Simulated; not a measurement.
# ZrSe3: a trial structure relaxed, part 3 of 3

Aim: relax ZrSe3 from this start, structure reported for this formula (P2_1/m, No. 11), and see where it ends.

DFT PBE, scalar-relativistic, plane waves, PAW. Earlier steps stand in the parts before.

### Step 4. Second relaxation

input.yaml reads:

```yaml
crystal:
  lattice:
    - [5.482558195, 0.0, 0.0001803976]
    - [0.0, 3.7806999564, 0.0]
    - [-1.249700718, 0.0, 10.1899916517]
  atoms:
    - { symbol: Zr, position: [0.7167004938, 0.25, 0.3545371168] }
    - { symbol: Zr, position: [0.2832995062, 0.75, 0.6454628832] }
    - { symbol: Se, position: [0.8966429353, 0.75, 0.19453772] }
    - { symbol: Se, position: [0.1033570647, 0.25, 0.80546228] }
    - { symbol: Se, position: [0.4637127294, 0.75, 0.1945756804] }
    - { symbol: Se, position: [0.5362872706, 0.25, 0.8054243196] }
    - { symbol: Se, position: [0.7615724494, 0.75, 0.550563966] }
    - { symbol: Se, position: [0.2384275506, 0.25, 0.449436034] }
basis:
  ecutwfc: 420
kpoints:
  mp_grid: { grid: [8, 10, 4] }
hamiltonian:
  xc: pbe
scf:
  occupations: { method: gaussian, width: 0.02 }
output:
  forces: true
  stress: true
  eigenvalues: true
  write_density: true
  write_potential: true
  elf: true
  volumetric_format: npy
relax:
  adjacent_minimum: "off"
  f_tol: 0.01
  max_steps: 80
  cell: { stress_tol: 0.05 }
```

Launch:

```sh
$ dft run input.yaml --threads 1 --pin off --max-ram 2560MiB --backend cpu --events-out ev --progress --plain --runs-dir out
```

Output:

```text
Warning: RAYON_NUM_THREADS=1 ignored (pool sized by the plan → 1); use --threads N
Engine: dft, x86_64-unknown-linux-gnu
Pseudopotentials: kind: paw
Pseudopotential: Zr, paw, valence charge 12, recommended cutoff 420 eV (normal), Zr.paw
Pseudopotential: Se, paw, valence charge 16, recommended cutoff 420 eV (normal), Se.paw
Functional definition: PBE
  parameter kappa = 0.804
  parameter beta = 0.06672455060314922
  exchange = pbe_x(kappa = kappa, mu = beta*pi^2/3)
  correlation = pbe_c(beta = beta)
Crystal: 8 atoms, lattice volume = 211.218 Å³
Basis set: ecut = 420 eV, 4155 PW (Γ), exchange–correlation on 80×54×144 points (8 copies of the dense FFT grid, shifted against one another)
Bands: 72, of which v1, the nominal top of the filled ones, is band 60 counted from 1 (59 counted from 0)
Symmetry: 4 space group operations
Space group: P21/m (ITA 11), of the structure as read, at distance tolerance 6.0e-5 Å
k-points: 108 of 320
Non-local potential: Zr, projectors of the file, l = 0: 3, l = 1: 2, l = 2: 2, l = 3: 2
Non-local potential: Se, projectors of the file, l = 0: 2, l = 1: 2, l = 2: 3, l = 3: 1
PAW form: soft (Blöchl's): semilocal exchange-correlation on the pseudo side does not see the compensation charge
PAW one-centre angular grid: Zr, 590 points (default); XC on 64 Gauss nodes
PAW one-centre angular grid: Se, 590 points (default); XC on 64 Gauss nodes
Initial density: superposition of atomic densities (neutral atoms: chi_scale 0, normalization atom), corrected by the library's trained network
Initial wavefunctions: pseudopotential atomic-orbital guess
Functional: x = pbe(κ = 0.804, μ = 0.2195149727645171), c = pbe(β = 0.06672455060314922)
SCF iter   1: F=—  HF=-41190.709009 eV  |F-HF|=—  |Δ(HF+E_count)|=         —  Δρ=3.43e-3  dr2=5.00e-2  ethr=1.77e-3  ⟨swp⟩=6.2  Hψ=28051  notcnv=0  defer=64
preconditioner: auto → Resta (q_TF=auto, 2.483 Å⁻¹)  ε∞=5.1  [insulator: Δε(μ)=0.528 eV  Ē_g=8.371 eV  σ=0.020 eV  W_gap=1.00  n_scr=60 (ndim 8)  ℏωp=16.9 eV  f_vac=0.144  D(μ)=0.00/eV (n_scr^D=0)  ε∞_Penn≈5.1]
SCF iter   2: F=—  HF=-41190.708985 eV  |F-HF|=—  |Δ(HF+E_count)|=   2.47e-5  Δρ=1.85e-3  dr2=4.70e-3  ethr=4.17e-5  ⟨swp⟩=2.0  Hψ=9922  notcnv=0  defer=509
SCF iter   3: F=—  HF=-41190.711731 eV  |F-HF|=—  |Δ(HF+E_count)|=   2.75e-3  Δρ=7.89e-4  dr2=1.05e-3  ethr=3.92e-6  ⟨swp⟩=2.0  Hψ=10258  notcnv=0  defer=509
SCF iter   4: F=—  HF=-41190.712500 eV  |F-HF|=—  |Δ(HF+E_count)|=   7.69e-4  Δρ=1.45e-4  dr2=5.10e-5  ethr=8.78e-7  ⟨swp⟩=2.0  Hψ=9480  notcnv=0  defer=509
SCF iter   5: F=—  HF=-41190.712414 eV  |F-HF|=—  |Δ(HF+E_count)|=   8.66e-5  Δρ=4.89e-5  dr2=6.68e-6  ethr=4.25e-8  ⟨swp⟩=2.0  Hψ=13708  notcnv=0  defer=509
SCF iter   6: F=—  HF=-41190.712417 eV  |F-HF|=—  |Δ(HF+E_count)|=   2.83e-6  Δρ=2.06e-5  dr2=1.16e-6  ethr=5.57e-9  ⟨swp⟩=2.0  Hψ=13531  notcnv=0  defer=509
SCF iter   7: F=—  HF=-41190.712418 eV  |F-HF|=—  |Δ(HF+E_count)|=   1.32e-6  Δρ=5.93e-6  dr2=1.15e-7  ethr=9.70e-10  ⟨swp⟩=2.0  Hψ=11371  notcnv=0  defer=509
SCF iter   8: F=-41190.712418 eV  HF=-41190.712418 eV  |F-HF|=1.08e-8  |Δ(HF+E_count)|=   2.00e-7  Δρ=2.49e-6  dr2=2.59e-8  ethr=8.33e-11  ⟨swp⟩=13.3  Hψ=54219  notcnv=0
SCF 1 converged in 8 iterations: F = -41190.712418 eV  dr2 = 2.59e-8
relax step   1: F+E_penalty+E_count = -41190.71241809 eV  Δ(F+E_penalty+E_count) = +0.000e0 eV  max|allowed force component| = 9.358e-3 eV/Å  Δτ_max = 0.0000 Å  P = +0.014 GPa  Ω = 211.218 Å³  (8 SCF iters, dr2 threshold 1.00e-7 eV, accepted)
Initial density: handed on by an earlier stage of this run
Initial wavefunctions: pseudopotential atomic-orbital guess (no wavefunctions were taken with the density)
iter 1 solved again at ethr=5.92e-8 eV; its pass at ethr=3.10e-3 eV (dr2=7.11e-5 eV) is discarded
SCF iter   1: F=—  HF=-41190.712541 eV  |F-HF|=—  |Δ(HF+E_count)|=         —  Δρ=2.57e-6  dr2=2.52e-8  ethr=5.92e-8  ⟨swp⟩=3.4  Hψ=51012  notcnv=0
preconditioner: auto → Resta (q_TF=auto, 2.483 Å⁻¹)  ε∞=5.1  [insulator: Δε(μ)=0.447 eV  Ē_g=8.389 eV  σ=0.020 eV  W_gap=1.00  n_scr=60 (ndim 8)  ℏωp=16.9 eV  f_vac=0.147  D(μ)=0.00/eV (n_scr^D=0)  ε∞_Penn≈5.1]
SCF iter   2: F=—  HF=-41190.712418 eV  |F-HF|=—  |Δ(HF+E_count)|=   1.23e-4  Δρ=1.31e-6  dr2=7.16e-9  ethr=2.10e-11  ⟨swp⟩=2.9  Hψ=14990  notcnv=0
SCF iter   3: F=—  HF=-41190.712418 eV  |F-HF|=—  |Δ(HF+E_count)|=   7.52e-9  Δρ=8.87e-7  dr2=3.55e-9  ethr=5.97e-12  ⟨swp⟩=2.0  Hψ=9269  notcnv=0
SCF iter   4: F=—  HF=-41190.712418 eV  |F-HF|=—  |Δ(HF+E_count)|=   7.14e-9  Δρ=2.53e-7  dr2=2.95e-10  ethr=2.96e-12  ⟨swp⟩=2.1  Hψ=10159  notcnv=0
SCF iter   5: F=-41190.712418 eV  HF=-41190.712418 eV  |F-HF|=1.46e-11  |Δ(HF+E_count)|=  8.00e-11  Δρ=1.25e-7  dr2=4.27e-11  ethr=1.00e-12  ⟨swp⟩=6.0  Hψ=39759  notcnv=0
SCF 2 converged in 5 iterations: F = -41190.712418 eV  dr2 = 4.27e-11
relax step   2: F+E_penalty+E_count = -41190.71241811 eV  Δ(F+E_penalty+E_count) = -2.555e-8 eV  max|allowed force component| = 9.397e-3 eV/Å  Δτ_max = 0.0000 Å  P = +0.014 GPa  Ω = 211.218 Å³  stress off target by 3.91e-2 GPa  SCF on the basis re-selected at this cell (its energy is not comparable with the rows above)  (5 SCF iters)
basis re-selected at this cell: Δ(F+E_penalty+E_count) = -2.555e-8 eV, ΔP = -0.000 GPa vs the last step (what re-selecting the basis moved, of the pressure what is left beyond the Pulay correction that the steps carried, after the strain that the cell walked since its last selection, with what the two solves' SCF thresholds leave and, on support functions, any second-order correction that the steps lacked; it is no measure of the basis error at this ecutwfc). This SCF's stress stands 3.91e-2 GPa from its target on what of the cell is left free (relax.cell.stress_tol is 5.00e-2 GPa) and its largest allowed force component is 9.40e-3 eV/Å (relax.f_tol is 1.00e-2 eV/Å): within both
SCF converged after 5 iterations
Free energy (F): -41190.712418 eV
Harris-Foulkes:  -41190.712418 eV  (|F-HF|=1.46e-11)
Internal energy: -41190.712418 eV  (E = F + TS)
E sigma→0 (E₀):  -41190.712418 eV
Fermi energy:    8.299378 eV
--- Per-component energies (eV) ---
  E_band       = -2629.617589
  E_kinetic    = 1375.385848
  E_local      = -18745.391753  (includes V_loc(G=0)·N_el)
  E_nonlocal   = -3415.936382
  E_hartree    = 8987.864230
  E_xc         = -950.081041
  E_vxc        = -972.824723  (∫ρ·V_xc dr)
  E_paw        = -17375.220202  (= ΣΔE_a)
  E_vpaw       = 1153.424849  (= ΣTr[D̂ρ^β])
  E_aug_tail   = -0.003559  (compensation charges beyond the density's cutoff)
  E_ewald      = -11067.329559
  E_smearing   = -0.000000  (= −TS)
  E_closure    = 0.000000  (closes the sum)
  Σ components = -41190.712418   (vs F -41190.712418, Δ=0.00e0)
--- Forces (eV/Å), atoms counted from 1 ---
  atom   1  Zr     0.00330916     0.00000000    -0.00939657
  atom   2  Zr    -0.00330916     0.00000000     0.00939657
  atom   3  Se     0.00469016     0.00000000     0.00339441
  atom   4  Se    -0.00469016     0.00000000    -0.00339441
  atom   5  Se    -0.00399310     0.00000000     0.00089362
  atom   6  Se     0.00399310     0.00000000    -0.00089362
  atom   7  Se     0.00041581     0.00000000    -0.00191036
  atom   8  Se    -0.00041581     0.00000000     0.00191036
  max |Σ_I F_I| component: 8.67e-19 eV/Å
--- Stress (GPa, compression-positive) ---
        0.038965       0.000000      -0.001613
        0.000000      -0.021174       0.000000
       -0.001613       0.000000       0.024256
  P = ⅓ Tr σ = 0.0140 GPa (0.140 kbar)
--- Band table (eV; the first three rows and the last of 108) ---
  k-point 0: bands = ["-41.0765", "-41.0759", "-39.7164", "-39.7164", "-39.6354", "-39.6354", "-39.6212", "-39.6212", "-39.6149", "-39.6149", "-39.5956", "-39.5956", "-39.5860", "-39.5860", "-39.4121", "-39.4121", "-39.4093", "-39.4093", "-39.4083", "-39.4083", "-39.4056", "-39.4056", "-38.7438", "-38.7427", "-38.7407", "-38.7405", "-38.7303", "-38.7289", "-38.7289", "-38.7282", "-38.7226", "-38.7222", "-19.1756", "-19.1527", "-19.0807", "-19.0755", "-19.0194", "-19.0049", "-6.5228", "-6.3737", "-4.6448", "-3.6819", "-2.9579", "-2.9514", "2.3840", "2.6810", "3.4377", "3.8004", "4.2047", "5.1351", "5.1648", "5.7333", "6.2476", "7.0743", "7.2015", "7.2971", "7.4280", "7.5254", "7.9852", "8.0758", "8.8188", "9.1799", "10.7211", "10.8343", "11.1104", "11.1547", "11.5041", "11.5259", "11.5398", "12.2891", "12.3236", "12.7435"]
  k-point 1: bands = ["-41.0765", "-41.0759", "-39.7164", "-39.7164", "-39.6354", "-39.6354", "-39.6212", "-39.6212", "-39.6149", "-39.6149", "-39.5956", "-39.5956", "-39.5860", "-39.5860", "-39.4121", "-39.4121", "-39.4093", "-39.4093", "-39.4083", "-39.4083", "-39.4056", "-39.4056", "-38.7438", "-38.7427", "-38.7407", "-38.7405", "-38.7303", "-38.7289", "-38.7289", "-38.7282", "-38.7226", "-38.7222", "-19.1756", "-19.1527", "-19.0807", "-19.0755", "-19.0194", "-19.0049", "-6.5056", "-6.3936", "-4.6408", "-3.6819", "-2.9584", "-2.9509", "2.3968", "2.6759", "3.2830", "3.8008", "4.4435", "5.1303", "5.1672", "5.7501", "6.2560", "6.9768", "7.0857", "7.3390", "7.4297", "7.5235", "7.9800", "8.0641", "8.7299", "9.2828", "10.7191", "10.8268", "11.1139", "11.1611", "11.4825", "11.5360", "11.5386", "12.3809", "12.5020", "12.7216"]
  k-point 2: bands = ["-41.0765", "-41.0759", "-39.7164", "-39.7164", "-39.6354", "-39.6354", "-39.6212", "-39.6212", "-39.6149", "-39.6149", "-39.5956", "-39.5956", "-39.5860", "-39.5860", "-39.4121", "-39.4121", "-39.4093", "-39.4093", "-39.4083", "-39.4083", "-39.4056", "-39.4056", "-38.7438", "-38.7427", "-38.7407", "-38.7405", "-38.7303", "-38.7289", "-38.7289", "-38.7282", "-38.7226", "-38.7222", "-19.1756", "-19.1527", "-19.0807", "-19.0755", "-19.0194", "-19.0049", "-6.4779", "-6.4240", "-4.6368", "-3.6820", "-2.9589", "-2.9504", "2.4126", "2.6675", "3.1717", "3.8010", "4.6509", "5.1261", "5.1690", "5.7810", "6.2645", "6.7760", "7.0722", "7.3574", "7.4315", "7.5215", "7.9753", "8.0523", "8.6787", "9.3479", "10.7095", "10.8313", "11.1176", "11.1639", "11.4631", "11.5323", "11.5504", "12.4368", "12.7085", "12.7868"]
  k-point 107: bands = ["-41.0709", "-41.0709", "-39.7125", "-39.7125", "-39.6388", "-39.6388", "-39.6200", "-39.6200", "-39.6144", "-39.6144", "-39.5966", "-39.5966", "-39.5873", "-39.5873", "-39.4110", "-39.4110", "-39.4088", "-39.4088", "-39.4084", "-39.4084", "-39.4052", "-39.4052", "-38.7437", "-38.7437", "-38.7405", "-38.7405", "-38.7294", "-38.7294", "-38.7283", "-38.7283", "-38.7218", "-38.7218", "-19.2212", "-19.2212", "-19.1319", "-19.1319", "-18.9996", "-18.9996", "-5.8496", "-5.8496", "-3.8725", "-3.8725", "-3.5459", "-3.5459", "3.2247", "3.2247", "4.4442", "4.4442", "4.6570", "4.6570", "5.1231", "5.1231", "5.4798", "5.4798", "6.1760", "6.1760", "6.4358", "6.4358", "6.7219", "6.7219", "8.6984", "8.6984", "10.6075", "10.6075", "10.8790", "10.8790", "11.3837", "11.3837", "12.0634", "12.0634", "12.7346", "12.7346"]
--- Relaxed structure (1 steps of the walk, 1 accepted, 1 SCFs on fresh bases) ---
  F+E_penalty+E_count = -41190.71241811 eV   max|allowed force component| = 9.397e-3 eV/Å   (the final SCF, on the basis selected at the relaxed cell)
  cell:  # Å, volume = 211.2181 Å³
    - [5.482558195, 0.0, 0.0001803976]
    - [0.0, 3.7806999564, 0.0]
    - [-1.249700718, 0.0, 10.1899916517]
  atoms:
    - { symbol: Zr, position: [0.7167004938000001, 0.25, 0.3545371168] }
    - { symbol: Zr, position: [0.2832995062, 0.7500000000000001, 0.6454628832000001] }
    - { symbol: Se, position: [0.8966429353, 0.7500000000000001, 0.19453772] }
    - { symbol: Se, position: [0.10335706470000003, 0.25, 0.8054622800000001] }
    - { symbol: Se, position: [0.4637127294000001, 0.7500000000000001, 0.1945756804] }
    - { symbol: Se, position: [0.5362872706000001, 0.25, 0.8054243196000003] }
    - { symbol: Se, position: [0.7615724494, 0.7500000000000001, 0.5505639660000001] }
    - { symbol: Se, position: [0.23842755060000004, 0.25, 0.44943603400000004] }
```

It took 1.7 min on 1 thread of Intel Xeon 6975P-C (Granite Rapids), shared host; peak memory 1.3 GiB.

The steps of the relaxation:

| step | energy from step 1 (eV/cell) | largest force component (eV/Å) | pressure (GPa) | volume (Å³) |
| --- | --- | --- | --- | --- |
| 1 | 0.0000 | 0.0094 | 0.01 | 211.22 |
| 2 | 0.0000 | 0.0094 | 0.01 | 211.22 |

Step 1 is the start. Step 2 repeats the geometry before it on a plane-wave basis chosen anew for that cell, so its energy need not be comparable with the rows above.

|  | before | after | change |
| --- | --- | --- | --- |
| a (Å) | 5.483 | 5.483 | 0.0 % |
| b (Å) | 3.781 | 3.781 | 0.0 % |
| c (Å) | 10.266 | 10.266 | 0.0 % |
| volume (Å³/atom) | 26.40 | 26.40 | 0.0 % |
| shortest distance (Å) | 2.374 | 2.374 | 0.0 % |
| space group (0.01 Å) | P2_1/m | P2_1/m | same |

The run keeps the 4 symmetry operations of the start, so it could not have lowered the symmetry.

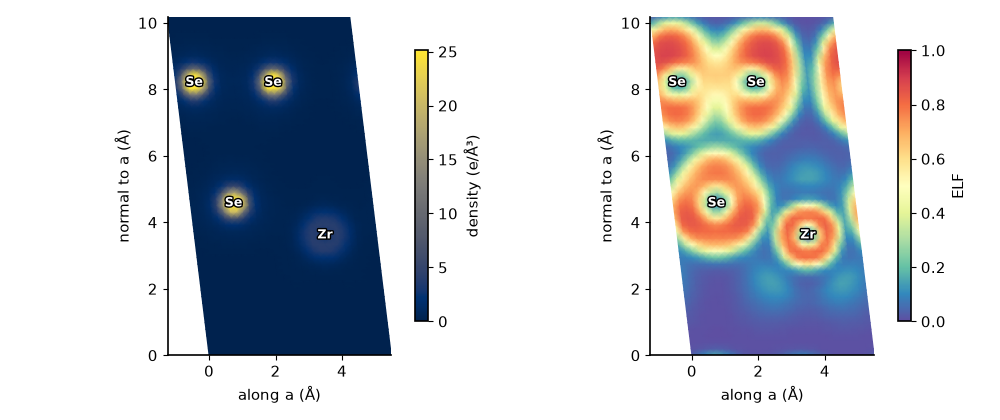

Density (left) and ELF (right) in a lattice plane of the grid's cell (edges 5.48 and 10.27 Å, at 0.250 of the third edge), which holds Zr and Se. Only atoms in the plane are labelled; the density scale stops at 25.11 e/Å³. Both are smooth fields of the valence electrons: close to the nuclei they are not physical.

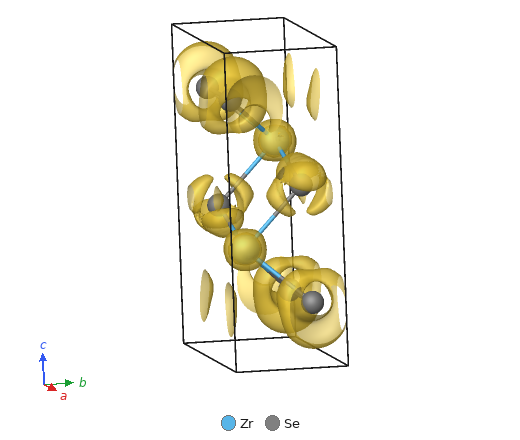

Surface of ELF = 0.79, drawn in one cell.

Maxima of ELF outside the ion cores: 0.89 beside Se, off the lines to its neighbours, 0.9 Å from Se; 0.85 on the Se–Zr line, 0.9 Å from Se; 0.64 on the Se–Se line, 1.2 Å from Se.

### Step 5. Results

What follows sums up all 3 parts. Changes of volume or cell count from the first structure of part 1.

Formation energies count from the elements, computed with the same settings in runs not shown here.

```
                          quantity                                                                       value
                              cell  a = 5.483 Å, b = 3.781 Å, c = 10.266 Å, α = 90.00°, β = 96.99°, γ = 90.00°
                       space group                                                             P2_1/m (No. 11)
                            volume                                                               26.40 Å³/atom
                   gap on the mesh                                                                     0.45 eV
formation energy from the elements                                                              -1.071 eV/atom
```

What this shows: The space group stayed P2_1/m, and from the first guess the volume went from 23.89 to 26.40 Å³/atom. With -1.07 eV/atom it lies under the elements, which doesn't yet make it stable against other compounds of them. Layers here are held mostly by dispersion, which this level lacks, so their spacing and the stiffness across them are unreliable there.

These are semilocal Kohn-Sham gaps, which aren't the measured quantity. Such gaps usually fall short of the measured ones.
